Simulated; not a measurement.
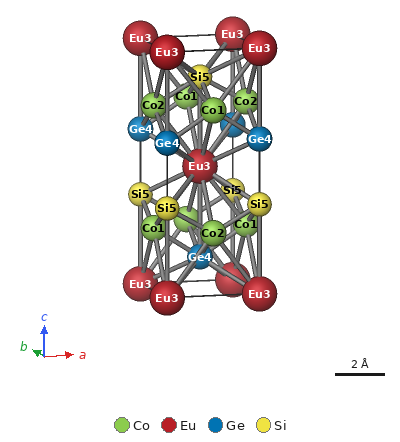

Fig. 1: The structure (ball-and-stick view of the cell 2 times as large as that of the calculation, set on its symmetry axes, seen slightly off an axis; atoms are numbered from 1 in the order of the input). An atom can appear more than once, as a periodic image.

# Single-point calculation, with input and output: EuCo2GeSi (part 1 of 2)

- system: EuCo2GeSi (5 atoms in the cell)
- method: DFT PBEsol, scalar-relativistic, plane waves, PAW, spin-polarised

The structure derives from a Materials Project entry. Figures and captions count atoms from 1; the log counts them from 0 in places.

The program's output:
```
basis.fft_grid_basis auto: the FFT boxes are laid along the combinations [[1, 0, 1], [0, 1, 1], [0, 0, 1]] of the cell's own vectors, 3.975, 3.975 and 5.856 Å long. The dense box has 27×27×40 points. Along the cell's own vectors, as sized, it would have 40×40×40, 2.19 times as many. Of the 8 symmetry operations that the crystal satisfies within crystal.symmetry.tolerance (time reversal apart; of a slab, those that keep its plane) the dense box along the cell's own vectors carries 8, and the one as laid loses 6 of those. basis.fft_grid_basis: typed keeps the cell's own vectors: state it where this run's energies or levels are differenced outside the engine with another run's, or held beside a run that keeps those vectors.
Eu: projections on atomic orbitals take those of the free atom [Kr 4d10] 4f7 5s2 5p6 5d0 6s2, of charge +0.00 (hamiltonian.pseudopotentials.projection_atoms); the dataset's partial waves leave at most 1.0e-3 of an orbital's norm unspanned inside its sphere
Engine: dft, aarch64-unknown-linux-gnu
Pseudopotentials: kind: paw
Pseudopotential: Co, paw, valence charge 17, recommended cutoff 420 eV (normal), Co.paw
Pseudopotential: Eu, paw, valence charge 17, recommended cutoff 420 eV (normal), Eu.paw
Pseudopotential: Ge, paw, valence charge 14, recommended cutoff 420 eV (normal), Ge.paw
Pseudopotential: Si, paw, valence charge 4, recommended cutoff 420 eV (normal), Si.paw
Functional definition: PBEsol
  exchange = pbesol_x
  correlation = pbesol_c
Crystal: 5 atoms, lattice volume = 81.175 Å³
Basis set: ecut = 420 eV, 1589 PW (Γ), FFT grids on a1+a3, a2+a3, a3, exchange–correlation on 54×54×80 points (8 copies of the dense FFT grid, shifted against one another)
Bands: 48, of which v1, the nominal top of the filled ones, is band 35 counted from 1 (34 counted from 0)
Symmetry: 8 space group operations
Space group: I4mm (ITA 107), of the structure as read, at distance tolerance 4.3e-5 Å
Magnetic group: BNS 107.227 (UNI 887), of the structure as read, at distance tolerance 4.3e-5 Å
k-points: 30 of 216 (time reversal used)
Non-local potential: Co, projectors of the file, l = 0: 3, l = 1: 2, l = 2: 3, l = 3: 1
Non-local potential: Eu, projectors of the file, l = 0: 3, l = 1: 2, l = 2: 2, l = 3: 3
Non-local potential: Ge, projectors of the file, l = 0: 2, l = 1: 2, l = 2: 3, l = 3: 1
Non-local potential: Si, projectors of the file, l = 0: 2, l = 1: 2, l = 2: 2
PAW form: soft (Blöchl's): semilocal exchange-correlation on the pseudo side does not see the compensation charge
PAW frozen core: Co, regenerated for the run's functional, and the local potential with it (the file was generated under x = pbe(κ = 0.804, μ = 0.2195149727645171), c = pbe(β = 0.06672455060314922))
PAW frozen core: Eu, regenerated for the run's functional, and the local potential with it (the file was generated under x = pbe(κ = 0.804, μ = 0.2195149727645171), c = pbe(β = 0.06672455060314922))
PAW frozen core: Ge, regenerated for the run's functional, and the local potential with it (the file was generated under x = pbe(κ = 0.804, μ = 0.2195149727645171), c = pbe(β = 0.06672455060314922))
PAW frozen core: Si, regenerated for the run's functional, and the local potential with it (the file was generated under x = pbe(κ = 0.804, μ = 0.2195149727645171), c = pbe(β = 0.06672455060314922))
PAW one-centre angular grid: Co, 590 points (default); XC on 64 Gauss nodes
PAW one-centre angular grid: Eu, 590 points (default); XC on 64 Gauss nodes
PAW one-centre angular grid: Ge, 590 points (default); XC on 64 Gauss nodes
PAW one-centre angular grid: Si, 110 points (default); XC on 64 Gauss nodes
Initial density: superposition of atomic densities (chi_scale 0.1, normalization cell)
Starting moments: Σ|m| = 10 μB on 3 of 5 sites
Initial wavefunctions: pseudopotential atomic-orbital guess
Functional: x = pbesol(κ = 0.804, μ = 0.12345679012345678), c = pbesol(β = 0.046)
SCF iter   1: F=—  HF=-23727.541121 eV  |F-HF|=—  |Δ(HF+E_count)|=         —  Δρ=2.12e-1 (↑8.10e-2 ↓2.12e-1)  dr2=3.99e1  dr2_m=1.26e1  M=6.925 μB ∫|m|=7.007 μB  β_m=0.30  ethr=3.10e-3  ⟨swp⟩=6.0  Hψ=11712  notcnv=0  defer=6
preconditioner: auto → Kerker (q_TF=auto, 2.655 Å⁻¹)  [metal: Δε(μ)=0.006 eV  Ē_g=12.231 eV  σ=0.100 eV  W_gap=0.03  n_scr=32 (ndim 8)  ℏωp=29.4 eV  f_vac=0.000  D(μ)=20.52/eV (n_scr^D=414)]
spin=Collinear: Kerker preconditioning applied to the charge; magnetization (m = ρ↑ − ρ↓) channel mixes plain (no charge-response kernel on spin).
SCF iter   2: F=—  HF=-23734.259664 eV  |F-HF|=—  |Δ(HF+E_count)|=    6.72e0  Δρ=4.45e-1 (↑2.92e-1 ↓4.45e-1)  dr2=4.35e2  dr2_m=6.75e0  M=5.844 μB ∫|m|=5.999 μB  β_m=0.30  ethr=3.10e-3  ⟨swp⟩=4.0  Hψ=7313  notcnv=0  defer=267
SCF iter   3: F=—  HF=-23727.957664 eV  |F-HF|=—  |Δ(HF+E_count)|=    6.30e0  Δρ=1.99e-1 (↑4.68e-2 ↓1.99e-1)  dr2=3.39e1  dr2_m=1.01e1  M=6.635 μB ∫|m|=6.772 μB  β_m=0.30  ethr=3.10e-3  ⟨swp⟩=3.9  Hψ=6147  notcnv=0  defer=289
SCF iter   4: F=—  HF=-23727.718552 eV  |F-HF|=—  |Δ(HF+E_count)|=   2.39e-1  Δρ=1.69e-1 (↑1.69e-1 ↓1.55e-1)  dr2=2.44e0  dr2_m=1.94e1  M=7.809 μB ∫|m|=8.071 μB  β_m=0.30  ethr=3.10e-3  ⟨swp⟩=2.4  Hψ=4052  notcnv=0  defer=252
SCF iter   5: F=—  HF=-23728.477448 eV  |F-HF|=—  |Δ(HF+E_count)|=   7.59e-1  Δρ=1.55e-1 (↑1.55e-1 ↓1.08e-1)  dr2=9.60e0  dr2_m=1.14e1  M=8.128 μB ∫|m|=8.452 μB  β_m=0.30  ethr=3.10e-3  ⟨swp⟩=3.3  Hψ=5211  notcnv=0  defer=258
SCF iter   6: F=—  HF=-23728.367278 eV  |F-HF|=—  |Δ(HF+E_count)|=   1.10e-1  Δρ=1.20e-1 (↑1.20e-1 ↓7.47e-2)  dr2=1.74e0  dr2_m=7.05e0  M=7.844 μB ∫|m|=8.151 μB  β_m=0.30  ethr=3.10e-3  ⟨swp⟩=2.2  Hψ=4150  notcnv=0  defer=243
SCF iter   7: F=—  HF=-23728.497472 eV  |F-HF|=—  |Δ(HF+E_count)|=   1.30e-1  Δρ=9.15e-2 (↑9.15e-2 ↓5.35e-2)  dr2=1.26e0  dr2_m=3.91e0  M=7.689 μB ∫|m|=7.983 μB  β_m=0.30  ethr=2.52e-3  ⟨swp⟩=1.9  Hψ=3109  notcnv=0  defer=238
SCF iter   8: F=—  HF=-23728.502679 eV  |F-HF|=—  |Δ(HF+E_count)|=   5.21e-3  Δρ=5.67e-2 (↑5.67e-2 ↓4.04e-2)  dr2=2.66e-1  dr2_m=1.75e0  M=7.493 μB ∫|m|=7.766 μB  β_m=0.30  ethr=1.82e-3  ⟨swp⟩=2.7  Hψ=3222  notcnv=0  defer=238
Mixer restart at iter 8: flushing history
spin-set hold released at iteration 8 (site moments contracting): the magnetisation degrees of freedom join the quasi-Newton model from the next iteration; the mixer history was flushed
SCF iter   9: F=—  HF=-23728.632238 eV  |F-HF|=—  |Δ(HF+E_count)|=   1.30e-1  Δρ=4.02e-2 (↑3.86e-2 ↓4.02e-2)  dr2=4.52e0  dr2_m=1.68e-1  M=6.948 μB ∫|m|=7.161 μB  β_m=0.26  ethr=3.85e-4  ⟨swp⟩=3.0  Hψ=4765  notcnv=0  defer=241
SCF iter  10: F=—  HF=-23728.760028 eV  |F-HF|=—  |Δ(HF+E_count)|=   1.28e-1  Δρ=7.33e-2 (↑7.33e-2 ↓2.22e-2)  dr2=2.47e0  dr2_m=1.62e0  M=7.519 μB ∫|m|=7.778 μB  β_m=0.08  ethr=3.85e-4  ⟨swp⟩=3.3  Hψ=5380  notcnv=0  defer=233
SCF iter  11: F=—  HF=-23728.652244 eV  |F-HF|=—  |Δ(HF+E_count)|=   1.08e-1  Δρ=5.73e-2 (↑5.73e-2 ↓2.13e-2)  dr2=1.13e0  dr2_m=1.15e0  M=7.431 μB ∫|m|=7.678 μB  β_m=0.05  ethr=3.85e-4  ⟨swp⟩=2.2  Hψ=3876  notcnv=0  defer=233
SCF iter  12: F=—  HF=-23728.628908 eV  |F-HF|=—  |Δ(HF+E_count)|=   2.33e-2  Δρ=4.46e-2 (↑4.46e-2 ↓1.63e-2)  dr2=7.01e-1  dr2_m=6.87e-1  M=7.342 μB ∫|m|=7.578 μB  β_m=0.51  ethr=3.85e-4  ⟨swp⟩=2.2  Hψ=3075  notcnv=0  defer=233
SCF iter  13: F=—  HF=-23728.651700 eV  |F-HF|=—  |Δ(HF+E_count)|=   2.28e-2  Δρ=2.64e-2 (↑2.64e-2 ↓1.25e-2)  dr2=6.74e-1  dr2_m=1.69e-1  M=6.818 μB ∫|m|=6.979 μB  β_m=0.80  ethr=3.85e-4  ⟨swp⟩=2.9  Hψ=4527  notcnv=0  defer=228
SCF iter  14: F=—  HF=-23728.737415 eV  |F-HF|=—  |Δ(HF+E_count)|=   8.57e-2  Δρ=6.40e-2 (↑6.40e-2 ↓1.26e-2)  dr2=4.05e0  dr2_m=7.31e-1  M=6.344 μB ∫|m|=6.436 μB  β_m=0.47  ethr=3.85e-4  ⟨swp⟩=2.5  Hψ=3813  notcnv=0  defer=206  recentre
SCF iter  15: F=—  HF=-23728.650992 eV  |F-HF|=—  |Δ(HF+E_count)|=   8.64e-2  Δρ=6.50e-3 (↑6.50e-3 ↓3.36e-3)  dr2=3.22e-2  dr2_m=1.36e-2  M=6.800 μB ∫|m|=6.913 μB  β_m=0.63  ethr=3.85e-4  ⟨swp⟩=2.4  Hψ=3595  notcnv=0  defer=204
SCF iter  16: F=—  HF=-23728.665457 eV  |F-HF|=—  |Δ(HF+E_count)|=   1.45e-2  Δρ=2.47e-2 (↑2.47e-2 ↓2.94e-3)  dr2=5.86e-1  dr2_m=1.10e-1  M=6.566 μB ∫|m|=6.766 μB  β_m=0.44  ethr=4.67e-5  ⟨swp⟩=2.4  Hψ=4278  notcnv=0  defer=203  recentre
SCF iter  17: F=—  HF=-23728.649370 eV  |F-HF|=—  |Δ(HF+E_count)|=   1.61e-2  Δρ=4.26e-3 (↑4.26e-3 ↓5.29e-4)  dr2=1.78e-2  dr2_m=3.66e-3  M=6.745 μB ∫|m|=6.921 μB  β_m=0.38  ethr=4.67e-5  ⟨swp⟩=2.2  Hψ=3419  notcnv=0  defer=205
SCF iter  18: F=—  HF=-23728.649799 eV  |F-HF|=—  |Δ(HF+E_count)|=   4.29e-4  Δρ=1.89e-3 (↑1.89e-3 ↓3.64e-4)  dr2=2.17e-3  dr2_m=7.39e-4  M=6.819 μB ∫|m|=6.937 μB  β_m=0.69  ethr=2.59e-5  ⟨swp⟩=1.4  Hψ=2755  notcnv=0  defer=205
SCF iter  19: F=—  HF=-23728.649961 eV  |F-HF|=—  |Δ(HF+E_count)|=   1.62e-4  Δρ=1.27e-3 (↑1.27e-3 ↓5.85e-4)  dr2=1.70e-3  dr2_m=2.11e-4  M=6.805 μB ∫|m|=6.935 μB  β_m=0.56  ethr=3.15e-6  ⟨swp⟩=1.5  Hψ=3027  notcnv=0  defer=205
SCF iter  20: F=—  HF=-23728.649813 eV  |F-HF|=—  |Δ(HF+E_count)|=   1.48e-4  Δρ=8.24e-4 (↑8.24e-4 ↓5.04e-4)  dr2=7.20e-4  dr2_m=1.77e-4  M=6.802 μB ∫|m|=6.939 μB  β_m=0.65  ethr=2.46e-6  ⟨swp⟩=1.6  Hψ=2923  notcnv=0  defer=205
SCF iter  21: F=—  HF=-23728.649807 eV  |F-HF|=—  |Δ(HF+E_count)|=   5.97e-6  Δρ=2.57e-4 (↑2.57e-4 ↓6.03e-5)  dr2=5.64e-5  dr2_m=1.51e-5  M=6.805 μB ∫|m|=6.934 μB  β_m=0.61  ethr=1.04e-6  ⟨swp⟩=1.5  Hψ=2734  notcnv=0  defer=205
SCF iter  22: F=—  HF=-23728.649797 eV  |F-HF|=—  |Δ(HF+E_count)|=   9.55e-6  Δρ=1.65e-4 (↑1.65e-4 ↓5.70e-5)  dr2=2.77e-5  dr2_m=4.84e-6  M=6.801 μB ∫|m|=6.932 μB  β_m=0.74  ethr=8.17e-8  ⟨swp⟩=1.3  Hψ=2914  notcnv=0  defer=205
SCF iter  23: F=—  HF=-23728.649797 eV  |F-HF|=—  |Δ(HF+E_count)|=   6.49e-8  Δρ=1.45e-4 (↑1.45e-4 ↓4.84e-5)  dr2=2.34e-5  dr2_m=3.50e-6  M=6.801 μB ∫|m|=6.932 μB  β_m=0.87  ethr=4.01e-8  ⟨swp⟩=1.0  Hψ=2665  notcnv=0  defer=205
SCF iter  24: F=—  HF=-23728.649797 eV  |F-HF|=—  |Δ(HF+E_count)|=   8.37e-7  Δρ=3.68e-5 (↑3.68e-5 ↓6.95e-6)  dr2=1.33e-6  dr2_m=2.41e-7  M=6.802 μB ∫|m|=6.933 μB  β_m=0.71  ethr=3.39e-8  ⟨swp⟩=1.0  Hψ=2663  notcnv=0  defer=205
iter 25 met the thresholds in force, and the SCF goes on: an eigenvalue changes by 1.61 meV, over its tolerance of 0.50 meV (output.eigenvalues, Limitations)
SCF iter  25: F=-23728.649796 eV  HF=-23728.649797 eV  |F-HF|=8.03e-8  |Δ(HF+E_count)|=   6.85e-8  Δρ=8.97e-6 (↑8.97e-6 ↓1.89e-6)  dr2=7.20e-8  dr2_m=1.51e-8  M=6.802 μB ∫|m|=6.933 μB  β_m=0.62  ethr=1.45e-10  ⟨swp⟩=10.8  Hψ=13454  notcnv=0
SCF iter  26: F=-23728.649797 eV  HF=-23728.649797 eV  |F-HF|=1.26e-8  |Δ(HF+E_count)|=   7.54e-9  Δρ=2.75e-6 (↑2.75e-6 ↓2.27e-6)  dr2=1.66e-8  dr2_m=5.40e-10  M=6.802 μB ∫|m|=6.933 μB  ethr=1.04e-10  ⟨swp⟩=2.5  Hψ=7552  notcnv=0
SCF 1 converged in 26 iterations: F = -23728.649797 eV  dr2 = 1.66e-8
  greatest PAW one-centre occupation: 1.000 electrons in one spin orbital (limit 2), on the Co atom at site 0 (counted from 0), in its partial waves of l = 1
```

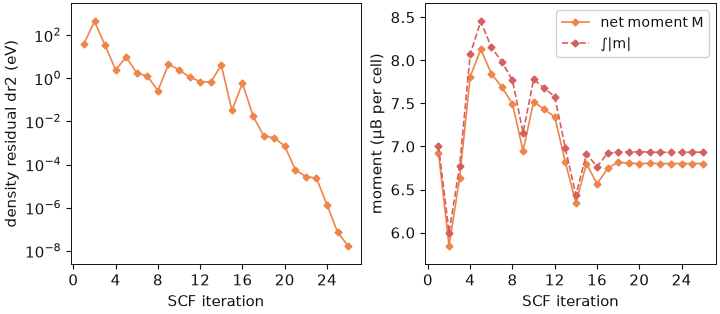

Fig. 2: Convergence of the self-consistent field: density residual dr2 and magnetic moment against the SCF iteration. The residual falls unevenly and jumps up by a factor of two or more 5 times on the way down. The net moment goes from 6.9 to 6.8 μB per cell, with excursions between 5.8 and 8.1 on the way.

The PBEsol single point behind this (5 atoms in its input) needed 15 s of wall time on 8 threads of Arm Neoverse N1, with a peak memory of 0.62 GiB. Command: `dft run input.yaml --threads 8 --pin off --max-ram 14336MiB --backend cpu --events-out ev --progress --plain --runs-dir out`. The host was shared with other jobs. The program was a development build.
